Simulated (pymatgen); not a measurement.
# CaFeO₂ in two crystal structures

CaFeO₂ is shown here in two structures: tetragonal P4̄2₁m with a = 5.564 Å and c = 3.452 Å, and triclinic P1̄ with a = 3.236 Å, b = 7.710 Å, c = 7.900 Å, α = 71.8°, β = 89.7° and γ = 89.6°; both cells were computed by DFT. Both are simulations from the crystal structure: X-rays of 0.6887 Å, from 2° to 17°, kinematic theory, the atoms at rest. Lines under 0.5 % of the strongest are left out.

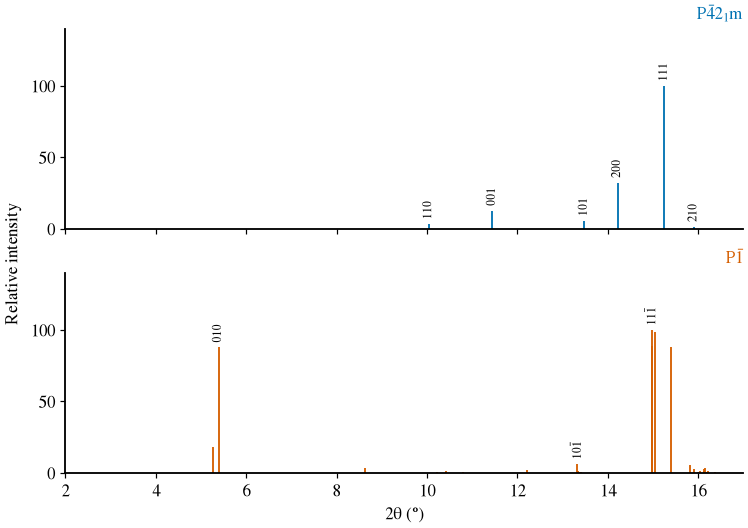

A line at 14.22° (32 %) points to P4̄2₁m: P1̄ has none within 0.6° of it. A line at 5.39° (88 %) points to P1̄: P4̄2₁m has none within 0.6° of it. The P4̄2₁m form takes 13.4 Å³ an atom, the P1̄ form 11.7 Å³. The simulation doesn't tell which of the two is stable.

What the underlying runs cost (pymatgen, X-ray powder pattern, CaFeO2): 2 runs, 1.3 s each, on 1 thread of Arm Neoverse V2, shared host.
